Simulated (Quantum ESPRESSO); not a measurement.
# CrSe2: which magnetic order is lowest, part 2 of 2

Does CrSe2 prefer parallel or opposed moments, or none?

Quantum ESPRESSO 7.5; LDA; plane waves with GBRV 1.5 LDA potentials, no spin-orbit coupling.

So far, absolute magnetization (μB): step 2 (run 1, typed as ferro +) 2.97.

## Step 3: Run 2 (antiferro q=(0,1/2,1/2) +−)

The cell is doubled to 6 atoms to hold this order. The wavevector q is in fractions of the reciprocal vectors of the crystal's primitive cell, as the cells of these inputs are built from it; moments change sign between cells as cos(2π q·R).

pw.in

```
&CONTROL
  calculation = 'scf'
  prefix = 'pwscf'
  outdir = './tmp'
  pseudo_dir = './pseudo'
  disk_io = 'nowf'
/
&SYSTEM
  ibrav = 0
  celldm(1) = 8
  nat = 6
  ntyp = 3
  ecutwfc = 40
  ecutrho = 280
  nbnd = 36
  occupations = 'smearing'
  smearing = 'fd'
  degauss = 0.00367493
  nspin = 2
  starting_magnetization(1) = 0.2143
  starting_magnetization(2) = -0.2143
  starting_magnetization(3) = 0
/
&ELECTRONS
  conv_thr = 1.2d-08
  electron_maxstep = 150
  mixing_beta = 0.3
/
ATOMIC_SPECIES
Cr1    51.9961 cr_lda_v1.5.uspp.F.UPF
Cr2    51.9961 cr_lda_v1.5.uspp.F.UPF
Se     78.9710 se_lda_v1.uspp.F.UPF
CELL_PARAMETERS alat
   0.8333847648077    0.0000000000000    0.0000000000000
  -0.8333847648077    1.4434647548815    0.0000000000000
  -0.4166923824039    0.7217323774408    1.3636799600999
ATOMIC_POSITIONS crystal
Cr1     0.0000000000    0.0000000000    0.0000000000
Cr2     0.0000000000    0.5000000000    0.0000000000
Se      0.6666666700    0.7902411600    0.7528510100
Se      0.6666666700    0.2902411600    0.7528510100
Se      0.3333333300    0.2097588400    0.2471489900
Se      0.3333333300    0.7097588400    0.2471489900
K_POINTS automatic
6 3 6 0 0 0
```

The run is started by

```sh
OMP_NUM_THREADS=1 mpirun -n 4 pw.x -nk 4 -in pw.in > pw.out
```

The log of the run:

```text
[banner, memory and clock lines left out]
Program PWSCF v.7.5 starts

     Message from routine setup:
     using ibrav=0 with symmetry is DISCOURAGED, use correct ibrav instead

     bravais-lattice index     =            0
     lattice parameter (alat)  =       8.0000  a.u.
     unit-cell volume          =     839.9127 (a.u.)^3
     number of atoms/cell      =            6
     number of atomic types    =            3
     number of electrons       =        52.00
     number of Kohn-Sham states=           36
     kinetic-energy cutoff     =      40.0000  Ry
     charge density cutoff     =     280.0000  Ry
     scf convergence threshold =      1.2E-08
     mixing beta               =       0.3000
     number of iterations used =            8  plain     mixing
     Exchange-correlation= SLA  PZ   NOGX NOGC
                           (   1   1   0   0   0   0   0)

     celldm(1)=   8.000000  celldm(2)=   0.000000  celldm(3)=   0.000000
     celldm(4)=   0.000000  celldm(5)=   0.000000  celldm(6)=   0.000000

     crystal axes: (cart. coord. in units of alat)
               a(1) = (   0.833385   0.000000   0.000000 )
               a(2) = (  -0.833385   1.443465   0.000000 )
               a(3) = (  -0.416692   0.721732   1.363680 )

     reciprocal axes: (cart. coord. in units 2 pi/alat)
               b(1) = (  1.199926  0.692778  0.000000 )
               b(2) = (  0.000000  0.692778 -0.366655 )
               b(3) = (  0.000000 -0.000000  0.733310 )

     PseudoPot. # 1 for Cr read from file:
     cr_lda_v1.5.uspp.F.UPF
     Pseudo is Ultrasoft + core correction, Zval = 14.0

     PseudoPot. # 2 for Cr read from file:
     cr_lda_v1.5.uspp.F.UPF
     Pseudo is Ultrasoft + core correction, Zval = 14.0

     PseudoPot. # 3 for Se read from file:
     se_lda_v1.uspp.F.UPF
     Pseudo is Ultrasoft + core correction, Zval =  6.0

     atomic species   valence    mass     pseudopotential
     Cr1              14.00    51.99610     Cr( 1.00)
     Cr2              14.00    51.99610     Cr( 1.00)
     Se                6.00    78.97100     Se( 1.00)

     Starting magnetic structure
     atomic species   magnetization
     Cr1             0.214
     Cr2            -0.214
     Se              0.000

      4 Sym. Ops., with inversion, found

   Cartesian axes

     site n.     atom                  positions (alat units)
         1        Cr1    tau(   1) = (   0.0000000   0.0000000   0.0000000  )
         2        Cr2    tau(   2) = (  -0.4166924   0.7217324   0.0000000  )
         3        Se     tau(   3) = (  -0.4166924   1.6840422   1.0266478  )
         4        Se     tau(   4) = (   0.0000000   0.9623098   1.0266478  )
         5        Se     tau(   5) = (  -0.0000000   0.4811549   0.3370321  )
         6        Se     tau(   6) = (  -0.4166924   1.2028873   0.3370321  )

     number of k points=    34  Fermi-Dirac smearing, width (Ry)=  0.0037
                       cart. coord. in units 2pi/alat
        k(    1) = (   0.0000000   0.0000000   0.0000000), wk =   0.0092593
        k(    2) = (   0.0000000   0.0000000   0.1222183), wk =   0.0185185
        k(    3) = (   0.0000000   0.0000000   0.2444366), wk =   0.0185185
        k(    4) = (   0.0000000   0.0000000  -0.3666549), wk =   0.0092593
        k(    5) = (   0.0000000   0.2309259  -0.1222183), wk =   0.0185185
        [... 29 further k-points ...]

     Dense  grid:    66513 G-vectors     FFT dimensions: (  36,  72,  72)

     Smooth grid:    28705 G-vectors     FFT dimensions: (  27,  54,  54)

     Check: negative core charge=   -0.000002
     Generating pointlists ...
     new r_m :   0.2423 (alat units)  1.9386 (a.u.) for type    1
     new r_m :   0.2423 (alat units)  1.9386 (a.u.) for type    2
     new r_m :   0.2423 (alat units)  1.9386 (a.u.) for type    3

     Initial potential from superposition of free atoms

     starting charge      49.9997, renormalised to      52.0000

     negative rho (up, down):  1.093E-03 1.093E-03
     Starting wfcs are   36 randomized atomic wfcs

     Self-consistent Calculation

     iteration #  1     ecut=    40.00 Ry     beta= 0.30
     Davidson diagonalization with overlap
     ethr =  1.00E-02,  avg # of iterations =  4.4

     negative rho (up, down):  1.246E-03 1.246E-03

     total energy              =    -523.46228402 Ry
     estimated scf accuracy    <       1.59191708 Ry

     total magnetization       =     0.00 Bohr mag/cell
     absolute magnetization    =     4.33 Bohr mag/cell

     iteration #  2     ecut=    40.00 Ry     beta= 0.30
     Davidson diagonalization with overlap
     ethr =  3.06E-03,  avg # of iterations =  2.2

     negative rho (up, down):  1.074E-03 1.074E-03

     total energy              =    -523.27522385 Ry
     estimated scf accuracy    <       6.14173873 Ry

     total magnetization       =     0.00 Bohr mag/cell
     absolute magnetization    =     4.66 Bohr mag/cell

     [... further iterations left out ...]

     iteration # 12     ecut=    40.00 Ry     beta= 0.30
     Davidson diagonalization with overlap
     ethr =  5.96E-10,  avg # of iterations =  4.1

     negative rho (up, down):  1.313E-03 1.313E-03

     total energy              =    -523.87507243 Ry
     estimated scf accuracy    <       0.00000013 Ry

     total magnetization       =     0.00 Bohr mag/cell
     absolute magnetization    =     5.22 Bohr mag/cell

     iteration # 13     ecut=    40.00 Ry     beta= 0.30
     Davidson diagonalization with overlap
     ethr =  2.53E-10,  avg # of iterations =  2.3

     negative rho (up, down):  1.313E-03 1.313E-03

     Magnetic moment per site  (integrated on atomic sphere of radius R)
     atom   1 (R=0.242)  charge= 12.1026  magn=  2.2160
     atom   2 (R=0.242)  charge= 12.1026  magn= -2.2159
     atom   3 (R=0.242)  charge=  3.6699  magn=  0.0117
     atom   4 (R=0.242)  charge=  3.6699  magn= -0.0117
     atom   5 (R=0.242)  charge=  3.6699  magn=  0.0117
     atom   6 (R=0.242)  charge=  3.6699  magn= -0.0117

     End of self-consistent calculation

     [... lines left out ...]
     the Fermi energy is     7.6381 ev

!    total energy              =    -523.87507247 Ry
     estimated scf accuracy    <          3.3E-09 Ry
     smearing contrib. (-TS)   =      -0.00281933 Ry
     internal energy E=F+TS    =    -523.87225314 Ry

     The total energy is F=E-TS. E is the sum of the following terms:
     one-electron contribution =    -283.60490904 Ry
     hartree contribution      =     160.20999363 Ry
     xc contribution           =    -161.46086991 Ry
     ewald contribution        =    -239.01646782 Ry

     total magnetization       =     0.00 Bohr mag/cell
     absolute magnetization    =     5.22 Bohr mag/cell

     convergence has been achieved in  13 iterations
```

Elapsed: 53 s, on 4 MPI ranks of Intel Xeon Platinum 8375C at 2.90GHz (Ice Lake), shared host; peak memory 0.74 GiB.

Spin moment in the atom's sphere by atom:

```
atom  spin moment in the atom's sphere (μB)
 Cr1                                   2.22
 Cr2                                  -2.22
 Se3                                   0.01
 Se4                                  -0.01
 Se5                                   0.01
 Se6                                  -0.01
```

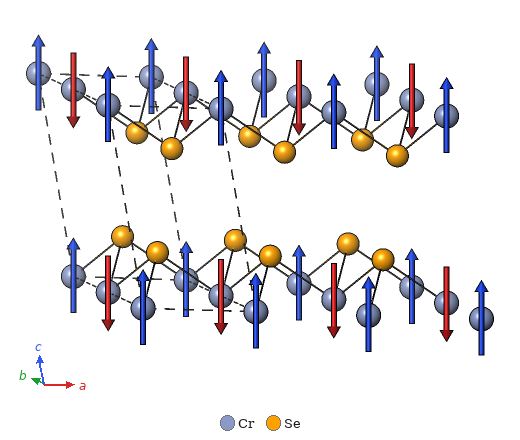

Spin moment in the atom's sphere as arrows, the longest 2.22 μB. Up and down stand for the sign. Arrows give size and sign along the axis of quantisation, drawn up and down the page. The two directions have two colours. Bonds to atoms that aren't drawn are left out. 3×1×1 cells are drawn. Some periodic images of atoms are drawn too.

Read from the output:

```
smearing term TS       : 0.03836 eV
magnetization          : 0 μB
absolute magnetization : 5.218 μB
final state            : antiferromagnetic
```

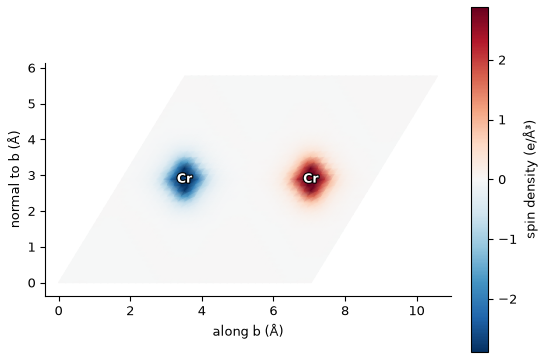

Spin density in the bc plane at fractional x = 0.000, with atoms of Cr within 0.2 Å of it. The map starts off the cell's origin, so that atoms lie inside it.

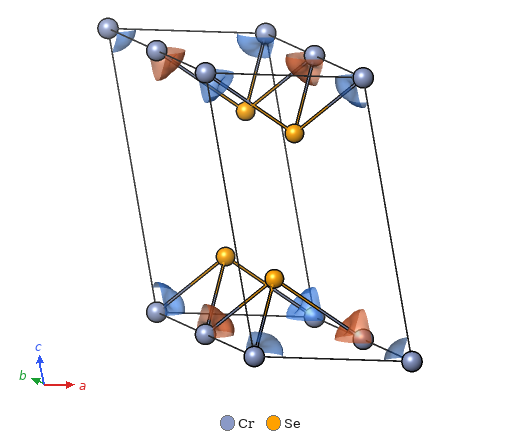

Surfaces of spin density = ±0.71 e/Å³, which hold about 50 % of the integral of its size. The two colours are the two signs. Bonds to atoms that aren't drawn are left out.

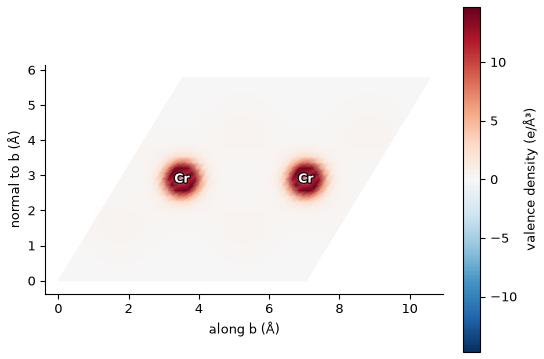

Valence density in the bc plane at fractional x = 0.000, with atoms of Cr within 0.2 Å of it. It is the smooth field of the valence electrons, not physical close to the nuclei. The map starts off the cell's origin, so that atoms lie inside it.

## Step 4: Run 3, typed as antiferro q=(0,0,1/2) +−

The cell is doubled to 6 atoms to hold this order.

pw.in

```
&CONTROL
  calculation = 'scf'
  prefix = 'pwscf'
  outdir = './tmp'
  pseudo_dir = './pseudo'
  disk_io = 'nowf'
/
&SYSTEM
  ibrav = 0
  celldm(1) = 8
  nat = 6
  ntyp = 3
  ecutwfc = 40
  ecutrho = 280
  nbnd = 36
  occupations = 'smearing'
  smearing = 'fd'
  degauss = 0.00367493
  nspin = 2
  starting_magnetization(1) = 0.2143
  starting_magnetization(2) = -0.2143
  starting_magnetization(3) = 0
/
&ELECTRONS
  conv_thr = 1.2d-08
  electron_maxstep = 150
  mixing_beta = 0.3
/
ATOMIC_SPECIES
Cr1    51.9961 cr_lda_v1.5.uspp.F.UPF
Cr2    51.9961 cr_lda_v1.5.uspp.F.UPF
Se     78.9710 se_lda_v1.uspp.F.UPF
CELL_PARAMETERS alat
   0.8333847648077    0.0000000000000    0.0000000000000
  -0.4166923824039    0.7217323774408    0.0000000000000
   0.0000000000000    0.0000000000000    2.7273599201999
ATOMIC_POSITIONS crystal
Cr1     0.0000000000    0.0000000000    0.0000000000
Cr2     0.0000000000    0.0000000000    0.5000000000
Se      0.6666666700    0.3333333300    0.3764255050
Se      0.6666666700    0.3333333300    0.8764255050
Se      0.3333333300    0.6666666700    0.1235744950
Se      0.3333333300    0.6666666700    0.6235744950
K_POINTS automatic
6 6 3 0 0 0
```

The log of the run:

```text
     [... lines left out ...]
Program PWSCF v.7.5 starts
     [... lines left out ...]
     number of atoms/cell      =            6
     [... lines left out ...]
     number of electrons       =        52.00
     number of Kohn-Sham states=           36
     kinetic-energy cutoff     =      40.0000  Ry
     charge density cutoff     =     280.0000  Ry
     scf convergence threshold =      1.2E-08
     [... lines left out ...]
     12 Sym. Ops., with inversion, found
     [... lines left out ...]
     number of k points=    17  Fermi-Dirac smearing, width (Ry)=  0.0037
     [... lines left out ...]
     iteration # 14     ecut=    40.00 Ry     beta= 0.30
     [... lines left out ...]
     Magnetic moment per site  (integrated on atomic sphere of radius R)
     atom   1 (R=0.242)  charge= 12.1020  magn=  2.3382
     atom   2 (R=0.242)  charge= 12.1019  magn= -2.3381
     atom   3 (R=0.242)  charge=  3.6741  magn=  0.1076
     atom   4 (R=0.242)  charge=  3.6741  magn= -0.1076
     atom   5 (R=0.242)  charge=  3.6741  magn= -0.1076
     atom   6 (R=0.242)  charge=  3.6741  magn=  0.1076
     [... lines left out ...]
     the Fermi energy is     7.6341 ev
!    total energy              =    -523.87867411 Ry
     estimated scf accuracy    <          6.6E-09 Ry
     smearing contrib. (-TS)   =      -0.00375035 Ry
     [... lines left out ...]
     total magnetization       =     0.00 Bohr mag/cell
     absolute magnetization    =     5.80 Bohr mag/cell
     convergence has been achieved in  14 iterations
```

Wall time 32 s (4 MPI ranks); peak memory 0.62 GiB.

Spin moment in the atom's sphere by atom:

```
atom  spin moment in the atom's sphere (μB)
 Cr1                                   2.34
 Cr2                                  -2.34
 Se3                                   0.11
 Se4                                  -0.11
 Se5                                  -0.11
 Se6                                   0.11
```

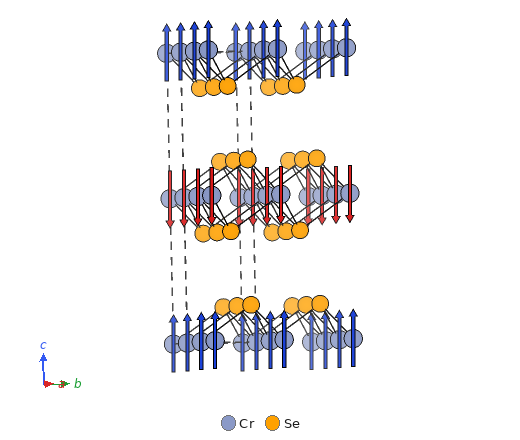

Spin moment in the atom's sphere as arrows, the longest 2.34 μB. Up and down stand for the sign. Arrows give size and sign along the axis of quantisation, drawn up and down the page. The two directions have two colours. Bonds to atoms that aren't drawn are left out. 3×2×1 cells are drawn. Some periodic images of atoms are drawn too.

This step gave:

* smearing term TS: 0.05103 eV
* magnetization: 0 μB
* absolute magnetization: 5.803 μB
* final state: antiferromagnetic

## Step 5: Run 4 (no spin polarisation)

pw.in

```
&CONTROL
  calculation = 'scf'
  prefix = 'pwscf'
  outdir = './tmp'
  pseudo_dir = './pseudo'
  disk_io = 'nowf'
/
&SYSTEM
  ibrav = 0
  celldm(1) = 8
  nat = 3
  ntyp = 2
  ecutwfc = 40
  ecutrho = 280
  nbnd = 20
  occupations = 'smearing'
  smearing = 'fd'
  degauss = 0.00367493
/
&ELECTRONS
  conv_thr = 6d-09
  electron_maxstep = 150
  mixing_beta = 0.3
/
ATOMIC_SPECIES
Cr     51.9961 cr_lda_v1.5.uspp.F.UPF
Se     78.9710 se_lda_v1.uspp.F.UPF
CELL_PARAMETERS alat
   0.8333847648077    0.0000000000000    0.0000000000000
  -0.4166923824039    0.7217323774408    0.0000000000000
   0.0000000000000    0.0000000000000    1.3636799600999
ATOMIC_POSITIONS crystal
Cr      0.0000000000    0.0000000000    0.0000000000
Se      0.6666666700    0.3333333300    0.7528510100
Se      0.3333333300    0.6666666700    0.2471489900
K_POINTS automatic
6 6 6 0 0 0
```

The log of the run:

```text
     [... lines left out ...]
Program PWSCF v.7.5 starts
     [... lines left out ...]
     number of atoms/cell      =            3
     [... lines left out ...]
     number of electrons       =        26.00
     number of Kohn-Sham states=           20
     kinetic-energy cutoff     =      40.0000  Ry
     charge density cutoff     =     280.0000  Ry
     scf convergence threshold =      6.0E-09
     [... lines left out ...]
     12 Sym. Ops., with inversion, found
     [... lines left out ...]
     number of k points=    34  Fermi-Dirac smearing, width (Ry)=  0.0037
     [... lines left out ...]
     iteration # 12     ecut=    40.00 Ry     beta= 0.30
     [... lines left out ...]
     the Fermi energy is     7.8172 ev
!    total energy              =    -261.90816928 Ry
     estimated scf accuracy    <          3.0E-09 Ry
     smearing contrib. (-TS)   =      -0.00244273 Ry
     [... lines left out ...]
     convergence has been achieved in  12 iterations
```

It took 7.7 s on 4 MPI ranks; peak memory 0.37 GiB; 30 s of CPU time.

Numbers from this step:

- smearing term TS: 0.03324 eV
- final state: non-magnetic (no spin polarisation)

## Step 6: The states side by side

An order is kept where moments of 0.15 μB or more survive with the typed signs; meshes match where a doubled cell samples the same k points as the first cell.

Orders:

```
                     start        final state  typed order kept  energy over the lowest (meV a seeded atom)  largest site moment (μB)  net moment (μB a cell of the first run)  mesh matched  CPU time (s)
                   ferro +      ferromagnetic               yes                                           0                     2.346                                    2.222           yes         52.42
antiferro q=(0,1/2,1/2) +-  antiferromagnetic               yes                                       58.21                     2.216                                        0           yes         212.8
  antiferro q=(0,0,1/2) +-  antiferromagnetic               yes                                       33.71                     2.338                                        0           yes           128
      no spin polarisation       non-magnetic                 -                                       457.8                         0                                        0           yes         30.04
```

## Step 7: A Heisenberg model

E = −Σ J e·e over ordered pairs of unit vectors, so each pair counts twice. As many shells are taken as there are differences of energy, so the couplings are solved for and no residual tests the model; further shells are folded in, and shells whose pairs keep their relative signs in all orders cancel and are not probed. Couplings from the energies:

```
 pair  distance (Å)  neighbours an atom  J (meV)
Cr-Cr         3.528                   6    3.063
Cr-Cr         5.773                   2    8.427
```

## Step 8: Outcome

```
lowest state found                                                     : ferromagnetic (from ferro +)
largest site moment                                                    : 2.35 μB
next state with moments                                                : antiferromagnetic, 33.7 meV a seeded atom higher
state without moments                                                  : 458 meV a seeded atom higher
J of the weightiest shell (Cr-Cr, 3.53 Å; E = −Σ J e·e, ordered pairs) : 3.06 meV
```

What this shows: Forming the moments gains more than four times the spread of the orders, as local moments do. The largest moment changes by 5.6 % between the kept orders, a modest change. This is the lowest of 4 collinear or spinless starts, no proof of the ground state.

[Logs and program files are shortened in this print: banners, set-up blocks, solver, clock and traceback lines can be left out without a mark of their own.]

[Logs are printed without paths, hosts, clocks, repeated set-up lines and the standing remarks that a program may print on its own settings, such as how far it seeks lower states.]

[Hosts, paths, dates, database ids (printed as entryN), source tags and the programs' standing remarks are cut or masked in the printed files.]

[Where a cell is said to come from a database of computed structures, the database is the Materials Project.]
